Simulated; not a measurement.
Molecular dynamics, with input and output: C₂H₉InS

System: C₂H₉InS, SMILES C[S+](C)[InH3-].
Method: RKS r2SCAN-rvv10/def2-SVP.

The geometry comes from this level: PBE0-D4/def2-TZVP.

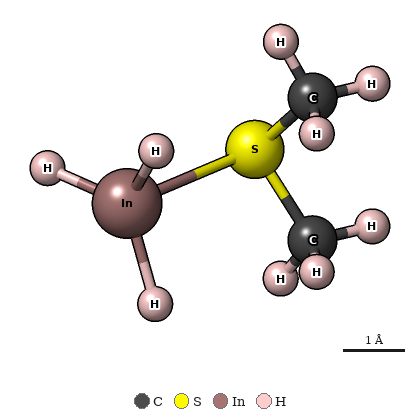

**Figure 1.** The input geometry (ball-and-stick view, seen at a tilt). Sticks mark near contacts. Bond lengths as drawn: C–H 1.09 Å, C–S 1.80 Å, H–In 1.73 to 1.74 Å and In–S 2.75 Å.

**Input**
```yaml
crystal:
  periodic: [false, false, false]
  atoms:
    - {symbol: C, position_ang: [-0.467057, 1.562652, -0.561949]}
    - {symbol: S, position_ang: [-0.688589, 0.286219, 0.681658]}
    - {symbol: C, position_ang: [0.946270, 0.263627, 1.424382]}
    - {symbol: In, position_ang: [-0.583700, -1.974104, -0.872683]}
    - {symbol: H, position_ang: [-1.399706, 1.627460, -1.121396]}
    - {symbol: H, position_ang: [-0.265491, 2.519435, -0.079062]}
    - {symbol: H, position_ang: [0.337367, 1.297108, -1.247799]}
    - {symbol: H, position_ang: [0.944671, -0.527043, 2.173965]}
    - {symbol: H, position_ang: [1.147566, 1.220948, 1.906315]}
    - {symbol: H, position_ang: [1.706249, 0.038243, 0.676299]}
    - {symbol: H, position_ang: [-0.588483, -1.090790, -2.369422]}
    - {symbol: H, position_ang: [-2.022883, -2.777000, -0.353865]}
    - {symbol: H, position_ang: [0.954185, -2.481655, -0.241744]}
basis:
  gaussian: {orbitals: def2-SVP}
hamiltonian: {xc: {name: r2SCAN}, dispersion: rvv10}
md: {timestep: 1 fs, n_steps: 20, ensemble: nve, temperature: 700, initial_velocities: maxwell_boltzmann, seed: 905}
```

Run as:
```bash
dft run in.yaml --threads 4 --pin off --events-out ev --progress --plain --max-ram 10444MiB
```

**The program's output**
```
Functional definition: r2SCAN+rVV10
  name "r2SCAN+rVV10"
  cite "Furness, Kaplan, Ning, Perdew & Sun, J. Phys. Chem. Lett. 11, 8208 (2020) doi:10.1021/acs.jpclett.0c02405"
  cite "Furness, Kaplan, Ning, Perdew & Sun, J. Phys. Chem. Lett. 11, 9248 (2020) doi:10.1021/acs.jpclett.0c03077"
  cite "Vydrov & Van Voorhis, J. Chem. Phys. 133, 244103 (2010) doi:10.1063/1.3521275"
  cite "Sabatini, Gorni & de Gironcoli, Phys. Rev. B 87, 041108(R) (2013) doi:10.1103/PhysRevB.87.041108"
  cite "Ning et al., Phys. Rev. B 106, 075422 (2022) doi:10.1103/PhysRevB.106.075422"
  parent "r2scan"
  parameter k0 = 0.174
  parameter k1 = 0.065
  parameter a1 = 4.9479
  exchange = r2scan_x(k0 = k0, k1 = k1, a1 = a1)
  correlation = r2scan_c + rvv10(11.95, 0.0093)
1359 factors; their error is unknown
mean field evaluation 1: about -18214.2628 eV, gradient 5.4e1 eV
mean field evaluation 2: about -18208.6813 eV, gradient 6.9e1 eV
mean field evaluation 4: about -18221.5946 eV, gradient 1.5e0 eV
mean field evaluation 8: about -18221.6086 eV, gradient 2.2e-2 eV
mean field evaluation 16: about -18221.5646 eV, gradient 2.2e-5 eV
mean field -18221.56455608 eV, -669.6301464159 hartree, gradient 2.2e-5 eV, S^2 0.000000; 0 other end points of the search recorded, 0 dependent functions left out
the calculation of the forces begins
reference -18221.56457183 eV, -669.6301469947 hartree; 29, 29 occupied and 88, 88 virtual orbitals, 1359 factors
md step     0: t =     0.00 fs  T =   700.0 K  F+E_penalty+E_count = -18221.56455608 eV  E_kin = 0.995302 eV  conserved = -18220.56925409 eV  (27 SCF iters)
these checks for a lower state are left out or cut short: starts, cluster_reference, orbital_swaps, neighbouring_geometries, increment
1359 factors; their error is unknown
mean field -18221.48750470 eV, -669.6273148299 hartree, gradient 1.3e-5 eV, S^2 0.000000; 0 other end points of the search recorded, 0 dependent functions left out
[... from here on the field's lines of each further geometry are left out, up to the last ...]
md step     1: t =     1.00 fs  T =   650.6 K  F+E_penalty+E_count = -18221.48750470 eV  E_kin = 0.925116 eV  conserved = -18220.56238870 eV  (29 SCF iters)
md step     2: t =     2.00 fs  T =   534.8 K  F+E_penalty+E_count = -18221.31267064 eV  E_kin = 0.760390 eV  conserved = -18220.55228049 eV  (30 SCF iters)
md step     3: t =     3.00 fs  T =   448.1 K  F+E_penalty+E_count = -18221.18700135 eV  E_kin = 0.637125 eV  conserved = -18220.54987670 eV  (29 SCF iters)
md step     4: t =     4.00 fs  T =   421.2 K  F+E_penalty+E_count = -18221.15212463 eV  E_kin = 0.598817 eV  conserved = -18220.55330772 eV  (29 SCF iters)
md step     5: t =     5.00 fs  T =   421.6 K  F+E_penalty+E_count = -18221.15719475 eV  E_kin = 0.599388 eV  conserved = -18220.55780716 eV  (29 SCF iters)
md step     6: t =     6.00 fs  T =   401.1 K  F+E_penalty+E_count = -18221.13119888 eV  E_kin = 0.570264 eV  conserved = -18220.56093463 eV  (28 SCF iters)
md step     7: t =     7.00 fs  T =   336.9 K  F+E_penalty+E_count = -18221.03597879 eV  E_kin = 0.478988 eV  conserved = -18220.55699086 eV  (29 SCF iters)
md step     8: t =     8.00 fs  T =   278.6 K  F+E_penalty+E_count = -18220.94338365 eV  E_kin = 0.396099 eV  conserved = -18220.54728506 eV  (30 SCF iters)
md step     9: t =     9.00 fs  T =   308.1 K  F+E_penalty+E_count = -18220.98836585 eV  E_kin = 0.438110 eV  conserved = -18220.55025551 eV  (29 SCF iters)
md step    10: t =    10.00 fs  T =   395.3 K  F+E_penalty+E_count = -18221.12577274 eV  E_kin = 0.562045 eV  conserved = -18220.56372765 eV  (29 SCF iters)
md step    11: t =    11.00 fs  T =   422.7 K  F+E_penalty+E_count = -18221.16665427 eV  E_kin = 0.600992 eV  conserved = -18220.56566262 eV  (29 SCF iters)
md step    12: t =    12.00 fs  T =   364.2 K  F+E_penalty+E_count = -18221.07423782 eV  E_kin = 0.517901 eV  conserved = -18220.55633679 eV  (29 SCF iters)
md step    13: t =    13.00 fs  T =   299.1 K  F+E_penalty+E_count = -18220.97600763 eV  E_kin = 0.425304 eV  conserved = -18220.55070350 eV  (30 SCF iters)
md step    14: t =    14.00 fs  T =   285.1 K  F+E_penalty+E_count = -18220.95799101 eV  E_kin = 0.405397 eV  conserved = -18220.55259404 eV  (28 SCF iters)
md step    15: t =    15.00 fs  T =   310.4 K  F+E_penalty+E_count = -18220.99736796 eV  E_kin = 0.441348 eV  conserved = -18220.55602024 eV  (29 SCF iters)
md step    16: t =    16.00 fs  T =   336.9 K  F+E_penalty+E_count = -18221.03820710 eV  E_kin = 0.479036 eV  conserved = -18220.55917083 eV  (29 SCF iters)
md step    17: t =    17.00 fs  T =   332.7 K  F+E_penalty+E_count = -18221.03275431 eV  E_kin = 0.473039 eV  conserved = -18220.55971578 eV  (29 SCF iters)
md step    18: t =    18.00 fs  T =   303.7 K  F+E_penalty+E_count = -18220.98489430 eV  E_kin = 0.431853 eV  conserved = -18220.55304158 eV  (29 SCF iters)
md step    19: t =    19.00 fs  T =   315.7 K  F+E_penalty+E_count = -18220.99690476 eV  E_kin = 0.448829 eV  conserved = -18220.54807554 eV  (29 SCF iters)
the calculation of the forces begins
reference -18221.13237005 eV, -669.6142638722 hartree; 29, 29 occupied and 88, 88 virtual orbitals, 1359 factors
1359 factors; their error is unknown
mean field evaluation 192: about -18221.1324 eV, gradient 1.4e-3 eV
mean field -18221.13235408 eV, -669.6142632854 hartree, gradient 1.3e-5 eV, S^2 0.000000; 1 other end points of the search recorded, 0 dependent functions left out
the calculation of the forces begins
reference -18221.13237005 eV, -669.6142638722 hartree; 29, 29 occupied and 88, 88 virtual orbitals, 1359 factors
md step    20: t =    20.00 fs  T =   404.5 K  F+E_penalty+E_count = -18221.13235408 eV  E_kin = 0.575129 eV  conserved = -18220.55722522 eV  (28 SCF iters)
```

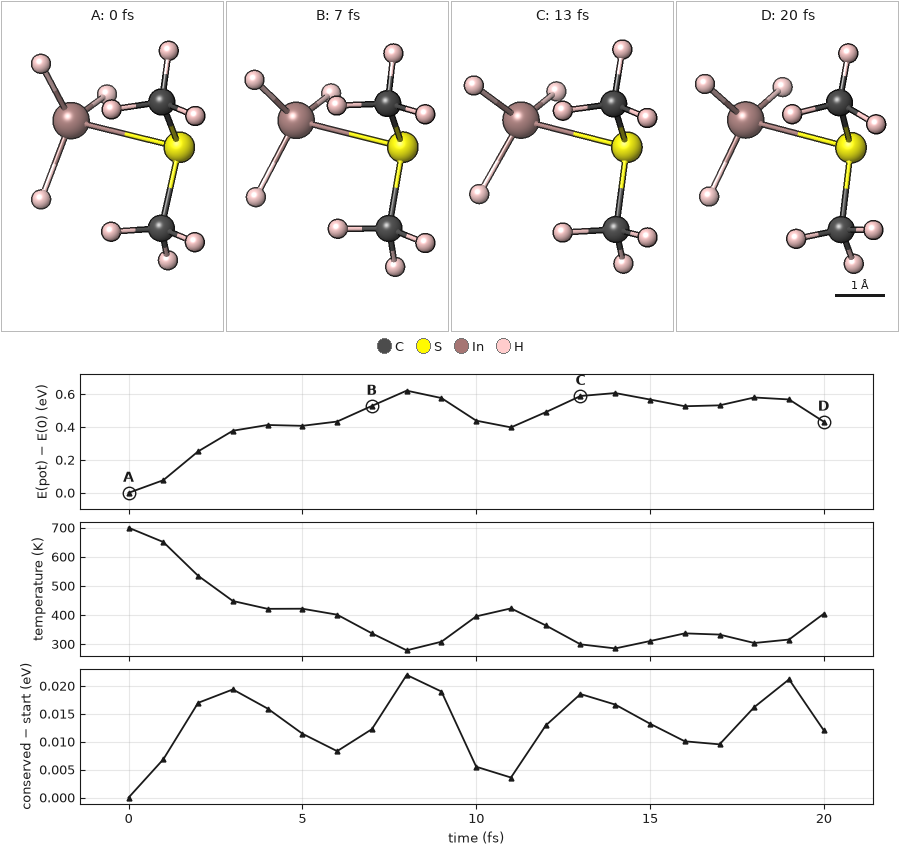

**Figure 2.** Frames of the molecular dynamics (ball-and-stick, seen at a tilt) above the curves, on which the letters mark them. The trajectory kept here has 21 frames over 20 fs. The temperature starts at 700 K, ranges from 279 to 700 K and averages 343 K over the second half. The potential energy ends 0.432 eV above its first value. The conserved quantity stays within 0.022 eV. After an unweighted best fit of the last frame on the first, the root-mean-square displacement is 0.22 Å, and H11 has moved furthest (0.37 Å).

```
Total energy: -18221.13237005 eV, -669.6142638722 hartree
Atom 0 at    -0.411573     1.716242    -0.477587 Å, force    -1.356711    -0.517992     1.552742 eV/Å
Atom 1 at    -0.684057     0.250478     0.619719 Å, force     0.643311     0.717955    -0.112350 eV/Å
Atom 2 at     0.952190     0.344540     1.468840 Å, force    -1.191352     2.340446    -1.054174 eV/Å
Atom 3 at    -0.594556    -1.998697    -0.871013 Å, force     0.151268     0.045611    -0.618270 eV/Å
Atom 4 at    -1.374005     1.896901    -0.971610 Å, force     0.166957     0.299728    -0.059655 eV/Å
Atom 5 at    -0.074809     2.503668     0.187965 Å, force    -0.556021     0.698687     0.458857 eV/Å
Atom 6 at     0.397749     1.642142    -1.139580 Å, force     1.286012    -0.911346    -1.643099 eV/Å
Atom 7 at     0.959303    -0.373786     2.235413 Å, force     0.256003    -1.251075     1.252808 eV/Å
Atom 8 at     1.000163     1.392622     1.866590 Å, force     0.005776    -0.755257     0.116941 eV/Å
Atom 9 at     1.733901     0.253868     0.732677 Å, force     0.611245    -0.511023    -0.385414 eV/Å
Atom 10 at    -0.616085    -1.285716    -2.464999 Å, force    -0.350621     0.131641    -0.049359 eV/Å
Atom 11 at    -1.942031    -2.842348    -0.226216 Å, force     0.024178    -0.019076     0.112081 eV/Å
Atom 12 at     1.090043    -2.216807    -0.632174 Å, force     0.309956    -0.268297     0.428892 eV/Å
Dipole moment:     0.264021     0.869362     0.462230 e Å
```

**Trajectory as extended XYZ (Å, eV, eV/Å), 8 of the 21 frames kept, from step=0 to step=20**
```
13
Properties=species:S:1:pos:R:3:forces:R:3 step=0 time_fs=0.0 energy=-18221.56456 temperature=700.0
C    -0.4671    1.5627   -0.5619    0.0112  -0.0175   0.0077
S    -0.6886    0.2862    0.6817   -0.3823  -0.1851   0.1509
C     0.9463    0.2636    1.4244   -0.0089   0.0010  -0.0202
In   -0.5837   -1.9741   -0.8727   -0.0033  -0.0566  -0.0347
H    -1.3997    1.6275   -1.1214   -0.2742   0.0287  -0.1679
H    -0.2655    2.5194   -0.0791    0.0568   0.3064   0.1411
H     0.3374    1.2971   -1.2478    0.2579  -0.0675  -0.2338
H     0.9447   -0.5270    2.1740    0.0066  -0.2295   0.2270
H     1.1476    1.2209    1.9063    0.0706   0.2937   0.1606
H     1.7062    0.0382    0.6763    0.2623  -0.0718  -0.2272
H    -0.5885   -1.0908   -2.3694   -0.0004   0.0323  -0.0432
H    -2.0229   -2.7770   -0.3539   -0.0442  -0.0233   0.0171
H     0.9542   -2.4817   -0.2417    0.0478  -0.0107   0.0226
13
Properties=species:S:1:pos:R:3:forces:R:3 step=3 time_fs=3.0 energy=-18221.18700 temperature=448.1
C    -0.4578    1.5930   -0.5348    1.2367  -0.4008  -1.3097
S    -0.6878    0.2760    0.6695   -0.3731   0.1889   0.3687
C     0.9445    0.2989    1.4228    0.5862  -3.7027   0.5969
In   -0.5865   -1.9781   -0.8708   -0.1325   0.2237  -0.6424
H    -1.3507    1.7272   -1.1370   -0.6672  -0.3187  -0.1470
H    -0.3171    2.5815   -0.0402    0.5842  -0.5235  -0.1969
H     0.3431    1.1984   -1.2886   -0.9216   1.2632   1.2834
H     0.9696   -0.5669    2.2264   -0.2582   1.5377  -1.4036
H     1.1401    1.1980    1.9476    0.2834   1.4331   0.4829
H     1.7444   -0.0085    0.6946   -0.5089   0.5607   0.3531
H    -0.4947   -1.1325   -2.4240   -0.2096  -0.0169   0.2043
H    -2.0117   -2.7832   -0.3576   -0.0764  -0.0268   0.0559
H     0.9955   -2.3907   -0.4100    0.4570  -0.2178   0.3543
13
Properties=species:S:1:pos:R:3:forces:R:3 step=6 time_fs=6.0 energy=-18221.13120 temperature=401.1
C    -0.4416    1.6208   -0.5166   -1.2037  -0.0644  -1.2205
S    -0.6880    0.2663    0.6584   -0.2423   0.5395   0.4952
C     0.9466    0.3119    1.4260    0.5630  -0.0725   1.0927
In   -0.5894   -1.9819   -0.8694    0.3296   0.2399  -0.9002
H    -1.3493    1.7995   -1.1590    0.2573  -0.6012   0.6574
H    -0.3204    2.6046   -0.0152    0.7850  -0.5131  -0.1013
H     0.2854    1.1980   -1.2352    0.4486   0.9901   0.2304
H     0.9736   -0.4946    2.1770   -0.3371  -0.0045   0.1031
H     1.1510    1.2703    2.0142   -0.2390  -0.8762  -1.0446
H     1.7475   -0.0110    0.7350   -0.0967   0.6273  -0.1788
H    -0.4188   -1.1753   -2.4618   -0.4025  -0.0185   0.3271
H    -2.0067   -2.7915   -0.3566   -0.0315  -0.0170   0.0857
H     1.0713   -2.3170   -0.5493    0.1692  -0.2294   0.4538
13
Properties=species:S:1:pos:R:3:forces:R:3 step=9 time_fs=9.0 energy=-18220.98837 temperature=308.1
C    -0.4339    1.6482   -0.5059   -2.4804  -0.1487   0.2841
S    -0.6888    0.2580    0.6485    0.0602   0.8686   0.4570
C     0.9523    0.3238    1.4353   -0.3231   1.8169  -0.2976
In   -0.5920   -1.9856   -0.8686    1.0013   0.1386  -0.9366
H    -1.3346    1.8236   -1.1320   -0.0181  -0.3720   0.4124
H    -0.2585    2.5890    0.0038    0.6017   0.2182   0.3531
H     0.2736    1.2743   -1.1711    2.0538  -0.0793  -1.4114
H     0.9500   -0.4325    2.1455   -0.1859  -1.8632   1.8516
H     1.1449    1.2855    2.0035   -0.2825  -0.6847  -0.8626
H     1.7442    0.0375    0.7593    0.4935   0.2685  -0.7289
H    -0.3772   -1.2193   -2.4727   -0.5304   0.0393   0.2650
H    -2.0041   -2.8014   -0.3482    0.0451  -0.0065   0.1108
H     1.1595   -2.2630   -0.6498   -0.4354  -0.1957   0.5032
13
Properties=species:S:1:pos:R:3:forces:R:3 step=11 time_fs=11.0 energy=-18221.16665 temperature=422.7
C    -0.4378    1.6659   -0.4985    0.4239  -1.0488  -0.2828
S    -0.6893    0.2538    0.6426    0.3111   1.0453   0.3716
C     0.9552    0.3380    1.4411   -0.4804  -1.8818   0.0607
In   -0.5934   -1.9880   -0.8685    1.2590   0.0570  -0.8632
H    -1.3237    1.8204   -1.0925   -0.7589   0.0178  -0.2683
H    -0.1876    2.5837    0.0301    0.1554   0.1650   0.3309
H     0.3518    1.3286   -1.1843    0.1700   0.3867  -0.0510
H     0.9249   -0.4678    2.2014    0.1027   0.1852  -0.1334
H     1.1276    1.2620    1.9540   -0.0465   1.0471   0.2907
H     1.7616    0.0849    0.7443    0.0333   0.1124  -0.2430
H    -0.3742   -1.2471   -2.4669   -0.5649   0.1112   0.1260
H    -2.0007   -2.8083   -0.3375    0.0847  -0.0030   0.1246
H     1.2010   -2.2365   -0.6930   -0.6894  -0.1941   0.5370
13
Properties=species:S:1:pos:R:3:forces:R:3 step=14 time_fs=14.0 energy=-18220.95799 temperature=285.1
C    -0.4394    1.6865   -0.4893    2.4794  -0.6662  -0.6261
S    -0.6893    0.2498    0.6346    0.6130   1.1235   0.2032
C     0.9568    0.3466    1.4501   -0.2288  -2.7241   0.3708
In   -0.5946   -1.9915   -0.8689    1.2679  -0.0611  -0.6515
H    -1.3590    1.8199   -1.0531   -0.2101   0.3288  -0.1999
H    -0.0789    2.5796    0.0875   -0.7920  -0.4846  -0.1753
H     0.4632    1.4370   -1.1987   -1.7284   0.2732   0.9098
H     0.8981   -0.4957    2.2646    0.4817   1.4977  -1.3947
H     1.0984    1.3077    1.9061   -0.1156   0.8503   0.5197
H     1.7833    0.1622    0.7118   -0.5994  -0.1482   0.4952
H    -0.4100   -1.2798   -2.4515   -0.5474   0.2276  -0.1466
H    -1.9892   -2.8189   -0.3123    0.1062  -0.0054   0.1399
H     1.2135   -2.2108   -0.7190   -0.7266  -0.2116   0.5555
13
Properties=species:S:1:pos:R:3:forces:R:3 step=17 time_fs=17.0 energy=-18221.03275 temperature=332.7
C    -0.4255    1.7023   -0.4841   -0.0179  -0.1805   0.0723
S    -0.6876    0.2488    0.6271    0.7156   1.0066   0.0084
C     0.9565    0.3387    1.4611   -0.4989   2.2269  -0.4257
In   -0.5949   -1.9951   -0.8698    0.8662  -0.0859  -0.5002
H    -1.4070    1.8454   -1.0272    1.1256   0.2987   0.4377
H    -0.0336    2.5422    0.1353   -1.0685  -0.0421   0.0324
H     0.4458    1.5641   -1.1488   -0.4607  -0.6133  -0.4245
H     0.9100   -0.4155    2.2278    0.4415  -0.4903   0.5512
H     1.0594    1.4111    1.8965   -0.2664  -1.6810  -0.3371
H     1.7614    0.2265    0.7147   -0.0861  -0.4453   0.2048
H    -0.4927   -1.2934   -2.4477   -0.4772   0.2604  -0.2712
H    -1.9690   -2.8300   -0.2751    0.0804  -0.0138   0.1382
H     1.1659   -2.2035   -0.6976   -0.3537  -0.2403   0.5137
13
Properties=species:S:1:pos:R:3:forces:R:3 step=20 time_fs=20.0 energy=-18221.13235 temperature=404.5
C    -0.4116    1.7162   -0.4776   -1.3567  -0.5180   1.5527
S    -0.6841    0.2505    0.6197    0.6433   0.7180  -0.1124
C     0.9522    0.3445    1.4688   -1.1914   2.3404  -1.0542
In   -0.5946   -1.9987   -0.8710    0.1513   0.0456  -0.6183
H    -1.3740    1.8969   -0.9716    0.1670   0.2997  -0.0597
H    -0.0748    2.5037    0.1880   -0.5560   0.6987   0.4589
H     0.3977    1.6421   -1.1396    1.2860  -0.9113  -1.6431
H     0.9593   -0.3738    2.2354    0.2560  -1.2511   1.2528
H     1.0002    1.3926    1.8666    0.0058  -0.7553   0.1169
H     1.7339    0.2539    0.7327    0.6112  -0.5110  -0.3854
H    -0.6161   -1.2857   -2.4650   -0.3506   0.1316  -0.0494
H    -1.9420   -2.8423   -0.2262    0.0242  -0.0191   0.1121
H     1.0900   -2.2168   -0.6322    0.3100  -0.2683   0.4289
```

**Summary**

```json
{"quantity": "outcome", "value": "finished"}
{"quantity": "mean temperature over the second half", "value": "343 K"}
{"quantity": "trajectory", "value": "20 steps, 20 fs"}
{"quantity": "ensemble", "value": "nve"}
{"quantity": "temperature in the input", "value": "700 K"}
{"quantity": "time step", "value": "1 fs"}
{"quantity": "potential energy (last step)", "value": "−18221.1324 eV"}
{"quantity": "SCF solution under orbital rotations (last step)", "value": "stable"}
{"quantity": "largest force (length of the vector) (last step)", "value": "2.830 eV/Å"}
{"quantity": "dipole moment (last step)", "value": "4.90 D"}
{"quantity": "hardware", "value": "4 threads of AMD EPYC, 63 GiB of memory available, shared host"}
{"quantity": "wall time", "value": "35 s (CPU time 2.2 min)"}
{"quantity": "peak memory", "value": "0.51 GiB"}
```

**Notes**

So short a trajectory is not equilibrated.
